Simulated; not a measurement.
# LiSn (P2/m) as a reference phase

Wanted: LiSn (P2/m) at rest, in the settings of the defect cells.

Main program and level: unnamed code; plane-wave PAW DFT, PBEsol; relaxation of a reference phase for chemical potentials; PAW set soft_1.

### 1. Set-up

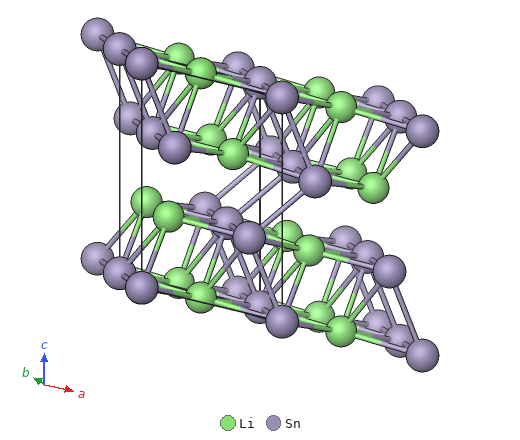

The starting structure, seen slightly off an axis (lithium green, tin purple). 2×2×1 cells are drawn. Some periodic images of atoms are drawn too.

### 2. Reference phase

Cell and atoms are relaxed together, until forces and stress fall under their thresholds.

The input, pbesol/input.yaml:

```yaml
crystal:
  lattice:
    - [5.1808658, 0.0, 0.0]
    - [0.0, 3.1385338, 0.0]
    - [-2.1003348, 0.0, 7.5585265]
  atoms:
    - { symbol: Li, position: [0.72932002, 0.5, 0.67416604] }
    - { symbol: Li, position: [0.5, 0.5, 0.0] }
    - { symbol: Li, position: [0.27067998, 0.5, 0.32583396] }
    - { symbol: Sn, position: [0.76494313, 0.0, 0.33907696] }
    - { symbol: Sn, position: [0.23505687, 0.0, 0.66092304] }
    - { symbol: Sn, position: [0.0, 0.0, 0.0] }
basis:
  ecutwfc: 420
  xc_grid: 2
hamiltonian:
  xc: pbesol
  pseudopotentials: { kind: paw, paw: { folder: soft_1 }, xc_functional: pbe }
kpoints:
  mp_grid: { grid: [8, 12, 5] }
scf:
  occupations: { method: fermi_dirac, width: 0.05 }
  max_iter: 150
output:
  forces: true
  stress: true
relax:
  f_tol: 0.01
  max_steps: 60
  cell: {}
checkpoint:
  write: "../pbesol.run"
  compress: false
  write_wavefunctions: false
  write_every: 100000
```

The run is started by

```bash
dft run input.yaml --threads 4 --pin off --max-ram 6594MiB --backend cpu --events-out ev --progress --plain --runs-dir out
```

Numbers of over 12 decimals in the logs are rounded to 6 here.

What it wrote:

```text
[... repeated set-up lines and file paths are left out, and long positions are rounded to six places ...]
Engine: dft, aarch64-unknown-linux-gnu
Pseudopotentials: kind: paw
Pseudopotential: Li, paw, valence charge 3, recommended cutoff 420 eV (normal), soft_1/Li.paw
Pseudopotential: Sn, paw, valence charge 14, recommended cutoff 420 eV (normal), soft_1/Sn.paw
Functional definition: PBEsol
  exchange = pbesol_x
  correlation = pbesol_c
Crystal: 6 atoms, lattice volume = 122.904 Å³
Basis set: ecut = 420 eV, 2407 PW (Γ), exchange–correlation on 72×48×108 points (8 copies of the dense FFT grid, shifted against one another)
Bands: 32, of which v1, the nominal top of the filled ones, is band 26 counted from 1 (25 counted from 0)
Symmetry: 4 space group operations
Space group: P2/m (ITA 10), of the structure as read, at distance tolerance 5.0e-5 Å
k-points: 147 of 480
Non-local potential: Li, projectors of the file, l = 0: 3, l = 1: 2, l = 2: 1
Non-local potential: Sn, projectors of the file, l = 0: 2, l = 1: 2, l = 2: 2, l = 3: 1
PAW form: soft (Blöchl's): semilocal exchange-correlation on the pseudo side does not see the compensation charge
PAW frozen core: Sn, regenerated for the run's functional, and the local potential with it (the file was generated under x = pbe(κ = 0.804, μ = 0.219515), c = pbe(β = 0.066725))
PAW one-centre angular grid: Li, 110 points (default); XC on 64 Gauss nodes
PAW one-centre angular grid: Sn, 590 points (default); XC on 64 Gauss nodes
Initial density: superposition of atomic densities (chi_scale 0.1, normalization cell, long waves kept (reshape's long-wave potential 0.01 eV rms))
Initial wavefunctions: pseudopotential atomic-orbital guess
Functional: x = pbesol(κ = 0.804, μ = 0.123457), c = pbesol(β = 0.046)
SCF iter   1: F=—  HF=-18461.140986 eV  |F-HF|=—  |Δ(HF+E_count)|=         —  Δρ=2.17e-2  dr2=1.18e0  ethr=3.10e-3  ⟨swp⟩=7.8  Hψ=22446  notcnv=0  defer=3
preconditioner: auto → Kerker (q_TF=auto, 2.356 Å⁻¹)  [metal: Δε(μ)=0.017 eV  Ē_g=17.726 eV  σ=0.050 eV  W_gap=0.08  n_scr=20 (ndim 8)  ℏωp=22.5 eV  f_vac=0.000  D(μ)=1.58/eV (n_scr^D=6)]
SCF iter   2: F=—  HF=-18460.858733 eV  |F-HF|=—  |Δ(HF+E_count)|=   2.82e-1  Δρ=1.36e-2  dr2=4.76e-1  ethr=2.32e-3  ⟨swp⟩=2.1  Hψ=6662  notcnv=0  defer=140
SCF iter   3: F=—  HF=-18460.706313 eV  |F-HF|=—  |Δ(HF+E_count)|=   1.52e-1  Δρ=2.30e-3  dr2=1.98e-2  ethr=9.33e-4  ⟨swp⟩=3.1  Hψ=7031  notcnv=0  defer=140
SCF iter   4: F=—  HF=-18460.700269 eV  |F-HF|=—  |Δ(HF+E_count)|=   6.04e-3  Δρ=9.04e-4  dr2=1.32e-3  ethr=3.89e-5  ⟨swp⟩=2.1  Hψ=6790  notcnv=0  defer=139
SCF iter   5: F=—  HF=-18460.700249 eV  |F-HF|=—  |Δ(HF+E_count)|=   1.96e-5  Δρ=2.06e-4  dr2=9.53e-5  ethr=2.59e-6  ⟨swp⟩=2.7  Hψ=8069  notcnv=0  defer=139
SCF iter   6: F=—  HF=-18460.700235 eV  |F-HF|=—  |Δ(HF+E_count)|=   1.47e-5  Δρ=4.95e-5  dr2=3.71e-6  ethr=1.87e-7  ⟨swp⟩=2.1  Hψ=5655  notcnv=0  defer=139
SCF iter   7: F=—  HF=-18460.700235 eV  |F-HF|=—  |Δ(HF+E_count)|=   2.07e-7  Δρ=2.01e-5  dr2=4.08e-7  ethr=7.27e-9  ⟨swp⟩=2.0  Hψ=7887  notcnv=0  defer=139
SCF iter   8: F=-18460.700234 eV  HF=-18460.700234 eV  |F-HF|=3.74e-9  |Δ(HF+E_count)|=   9.96e-8  Δρ=5.82e-6  dr2=3.30e-8  ethr=1.96e-10  ⟨swp⟩=5.0  Hψ=17235  notcnv=0
SCF 1 converged in 8 iterations: F = -18460.700234 eV  dr2 = 3.30e-8
  greatest PAW one-centre occupation: 1.000 electrons in one spin orbital (limit 2), on the Li atom at site 2 (counted from 0), in its partial waves of l = 0
relax step   1: F+E_penalty+E_count = -18460.70023446 eV  Δ(F+E_penalty+E_count) = +0.000e0 eV  max|allowed force component| = 3.642e-2 eV/Å  Δτ_max = 0.0000 Å  P = -0.741 GPa  Ω = 122.904 Å³  (8 SCF iters, dr2 threshold 1.00e-7 eV, accepted)
[... the SCF cycles and remarks between the steps are left out from here to the last step ...]
relax step   2: F+E_penalty+E_count = -18460.71636262 eV  Δ(F+E_penalty+E_count) = -1.613e-2 eV  max|allowed force component| = 4.910e-2 eV/Å  Δτ_max = 0.0358 Å  P = +0.458 GPa  Ω = 118.811 Å³  energy of the carried Pulay correction = +1.766e-4 eV  (6 SCF iters, dr2 threshold 6.00e-7 eV, accepted)
relax step   3: F+E_penalty+E_count = -18460.71919153 eV  Δ(F+E_penalty+E_count) = -2.829e-3 eV  max|allowed force component| = 1.150e-2 eV/Å  Δτ_max = 0.0205 Å  P = -0.013 GPa  Ω = 119.942 Å³  energy of the carried Pulay correction = +1.272e-4 eV  (5 SCF iters, dr2 threshold 6.00e-7 eV, accepted)
relax step   4: F+E_penalty+E_count = -18460.71936098 eV  Δ(F+E_penalty+E_count) = -1.694e-4 eV  max|allowed force component| = 1.279e-3 eV/Å  Δτ_max = 0.0081 Å  P = -0.009 GPa  Ω = 119.909 Å³  energy of the carried Pulay correction = +1.286e-4 eV  (5 SCF iters, dr2 threshold 2.81e-8 eV, accepted)
Initial wavefunctions: pseudopotential atomic-orbital guess (no wavefunctions were taken with the density)
iter 1 solved again at ethr=4.66e-7 eV; its pass at ethr=3.10e-3 eV (dr2=2.38e-4 eV) is discarded
SCF iter   1: F=—  HF=-18460.719238 eV  |F-HF|=—  |Δ(HF+E_count)|=         —  Δρ=2.92e-5  dr2=7.22e-8  ethr=4.66e-7  ⟨swp⟩=3.1  Hψ=33017  notcnv=0
eigensolver tolerance schedule: the retry pair's looser diagonalisation over-reported the residual by 3287.48 of it (diagonalisation noise at 0.98 of the residual, at the tolerance the schedule requests for it); [...]
SCF iter   2: F=—  HF=-18460.719241 eV  |F-HF|=—  |Δ(HF+E_count)|=   3.68e-6  Δρ=1.51e-5  dr2=2.36e-8  ethr=1.42e-10  ⟨swp⟩=3.0  Hψ=9775  notcnv=0
SCF iter   3: F=—  HF=-18460.719241 eV  |F-HF|=—  |Δ(HF+E_count)|=   1.11e-7  Δρ=1.74e-6  dr2=2.86e-9  ethr=4.63e-11  ⟨swp⟩=2.0  Hψ=8020  notcnv=0
SCF iter   4: F=—  HF=-18460.719241 eV  |F-HF|=—  |Δ(HF+E_count)|=   1.07e-9  Δρ=6.96e-7  dr2=7.70e-10  ethr=5.62e-12  ⟨swp⟩=2.0  Hψ=6943  notcnv=0
SCF iter   5: F=—  HF=-18460.719241 eV  |F-HF|=—  |Δ(HF+E_count)|=  1.67e-10  Δρ=2.18e-7  dr2=1.44e-10  ethr=1.51e-12  ⟨swp⟩=1.7  Hψ=4915  notcnv=0
SCF iter   6: F=-18460.719241 eV  HF=-18460.719241 eV  |F-HF|=1.82e-11  |Δ(HF+E_count)|=  2.18e-11  Δρ=6.69e-8  dr2=9.90e-12  ethr=1.00e-12  ⟨swp⟩=5.0  Hψ=15808  notcnv=0
SCF 5 converged in 6 iterations: F = -18460.719241 eV  dr2 = 9.90e-12
relax step   5: F+E_penalty+E_count = -18460.71924127 eV  Δ(F+E_penalty+E_count) = +1.197e-4 eV  max|allowed force component| = 1.293e-3 eV/Å  Δτ_max = 0.0000 Å  P = -0.009 GPa  Ω = 119.909 Å³  stress off target by 3.58e-2 GPa  SCF on the basis re-selected at this cell (its energy is not comparable with the rows above)  (6 SCF iters)
basis re-selected at this cell: Δ(F+E_penalty+E_count) = +1.197e-4 eV, ΔP = -0.000 GPa vs the last step (what re-selecting the basis moved, of the pressure what is left beyond the Pulay correction that the steps carried, after the strain that the cell walked [...]
SCF converged after 6 iterations
Free energy (F): -18460.719241 eV
Harris-Foulkes:  -18460.719241 eV  (|F-HF|=1.82e-11)
Internal energy: -18460.704274 eV  (E = F + TS)
E sigma→0 (E₀):  -18460.711757 eV
Entropy (-TS):   -0.014968 eV (-2.495 meV/atom)
Fermi energy:    8.242875 eV
--- Per-component energies (eV) ---
  E_band       = -552.952345
  E_kinetic    = 555.067984
  E_local      = -3794.663254  (includes V_loc(G=0)·N_el)
  E_nonlocal   = 381.928713
  E_hartree    = 1801.083540
  E_xc         = -402.009837
  E_vxc        = -277.479935  (∫ρ·V_xc dr)
  E_paw        = -12955.281394  (= ΣΔE_a)
  E_vpaw       = -1019.974450  (= ΣTr[D̂ρ^β])
  E_aug_tail   = 0.001644  (compensation charges beyond the density's cutoff)
  E_ewald      = -4047.686188
  E_core_change = 0.854519  (= ΣΔE_core)
  E_smearing   = -0.014968  (= −TS)
  E_closure    = -0.000000  (closes the sum)
  Σ components = -18460.719241   (vs F -18460.719241, Δ=0.00e0)
--- Forces (eV/Å), atoms counted from 1 ---
  atom   1  Li    -0.00122324     0.00000000    -0.00104776
  atom   2  Li     0.00000000     0.00000000     0.00000000
  atom   3  Li     0.00122324    -0.00000000     0.00104776
  atom   4  Sn    -0.00093878     0.00000000    -0.00129302
  atom   5  Sn     0.00093878    -0.00000000     0.00129302
  atom   6  Sn     0.00000000     0.00000000    -0.00000000
  max |Σ_I F_I| component: 2.17e-19 eV/Å
--- Stress (GPa, compression-positive) ---
       -0.004268       0.000000      -0.002363
        0.000000       0.012283      -0.000000
       -0.002363      -0.000000      -0.035623
  P = ⅓ Tr σ = -0.0092 GPa (-0.092 kbar)
--- Relaxed structure (4 steps of the walk, 4 accepted, 1 SCFs on fresh bases) ---
  F+E_penalty+E_count = -18460.71924127 eV   max|allowed force component| = 1.293e-3 eV/Å   (the final SCF, on the basis selected at the relaxed cell)
  cell:  # Å, volume = 119.9094 Å³
    - [5.092267, 0, 0.010348]
    - [0, 3.178176, 0]
    - [-2.049320, 0, 7.404913]
  atoms:
    - { symbol: Li, position: [0.734585, 0.500000, 0.671251] }
    - { symbol: Li, position: [0.5, 0.500000, 0.0] }
    - { symbol: Li, position: [0.265415, 0.500000, 0.328749] }
    - { symbol: Sn, position: [0.756172, 0, 0.339048] }
    - { symbol: Sn, position: [0.243828, 0, 0.660952] }
    - { symbol: Sn, position: [1.674163685128468e-19, 0, 0.0] }
```

It took 37 s on 4 threads of Arm Neoverse V1, shared host; peak memory 0.73 GiB; 2.4 min of CPU time.

Step by step:

| step | energy less that of the first step (eV) | largest force component (eV/Å) | pressure (GPa) | volume (Å³) |
| --- | --- | --- | --- | --- |
| 1 | 0.0000 | 0.0364 | -0.74 | 122.90 |
| 2 | -0.0161 | 0.0491 | 0.46 | 118.81 |
| 3 | -0.0190 | 0.0115 | -0.01 | 119.94 |
| 4 | -0.0191 | 0.0013 | -0.01 | 119.91 |
| 5* | -0.0190 | 0.0013 | -0.01 | 119.91 |

Relaxation steps marked * repeat the geometry before them on a plane-wave basis chosen anew for their cell, so energy and pressure can jump there.

Forces are held to the 4 operations that the run works with; a distortion that breaks them can't arise in this run.

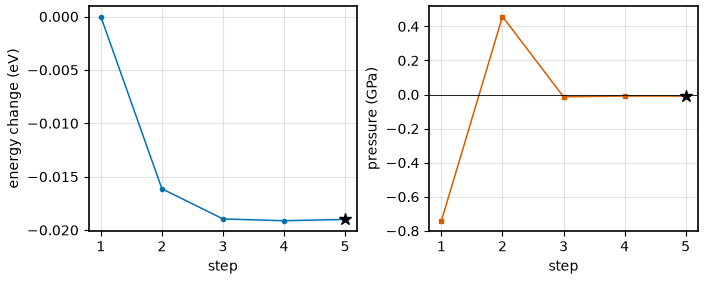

Energy and pressure along the relaxation. Stars mark steps on a basis chosen anew.

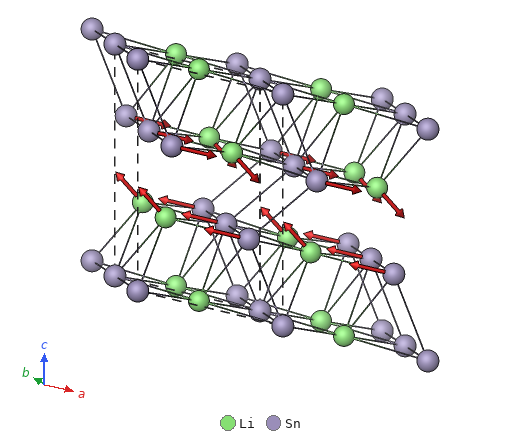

Displacements in the relaxation, exaggerated, measured against the changing cell; the longest in the cell stands for 0.04 Å. 2×2×1 cells are drawn. Some periodic images of atoms are drawn too.

| cell as run | before | after | change |
| --- | --- | --- | --- |
| a (Å) | 5.181 | 5.092 | -1.7 % |
| b (Å) | 3.139 | 3.178 | +1.3 % |
| c (Å) | 7.845 | 7.683 | -2.1 % |
| β (°) | 105.53 | 105.35 | -0.2 % |
| volume (Å³/atom) | 20.48 | 19.98 | -2.4 % |

The atoms that moved most (Å, as changes of fractional coordinates times the final cell):

| atom | dx | dy | dz | length |
| --- | --- | --- | --- | --- |
| Sn5 | 0.045 | 0.000 | 0.000 | 0.045 |
| Sn4 | -0.045 | 0.000 | 0.000 | 0.045 |
| Li3 | -0.033 | 0.000 | 0.022 | 0.039 |
| Li1 | 0.033 | 0.000 | -0.022 | 0.039 |

Final coordinates:

```xyz
6
Lattice="5.0923 0.0000 0.0103 0.0000 3.1782 0.0000 -2.0493 0.0000 7.4049" Properties=species:S:1:pos:R:3 pbc="T T T"
Li    2.3651    1.5891    4.9782
Li    2.5461    1.5891    0.0052
Li    0.6779    1.5891    2.4371
Sn    3.1558    0.0000    2.5184
Sn   -0.1129    0.0000    4.8968
Sn    0.0000    0.0000    0.0000
```

This step gave:

| Property | Result |
| --- | --- |
| energy per atom on the program's zero | -3076.7853 eV |

The relaxation ends with a largest force component of 0.0013 eV/Å and a pressure of -0.01 GPa.

### 3. Summary of results

```
formation energy from Li (bcc) and Sn (alpha-Sn (diamond)) : -0.376 eV/atom
volume per atom, start and end                             : 20.48 and 19.98 Å³
cell vectors at the end, lengths                           : 5.092, 3.178, 7.683 Å
```

**Reading.** The cell shrank by 2.4 % in volume. From the first step to the last the energy fell by 0.019 eV, across changes of basis, and the largest move was 0.045 Å (Sn5 and 1 other atom alike). The energy per atom is on the program's own zero and has a meaning only in differences between runs alike.

[Logs are printed without paths, hosts, clocks, repeated set-up lines and the standing remarks that a program may print on its own settings, such as how far it seeks lower states.]

[Elemental Th, Pa, Ac and Ra were run at their measured lattice, without relaxation.]

[Hosts, paths, dates, database ids (printed as entryN), source tags and the programs' standing remarks are cut or masked in the printed files.]
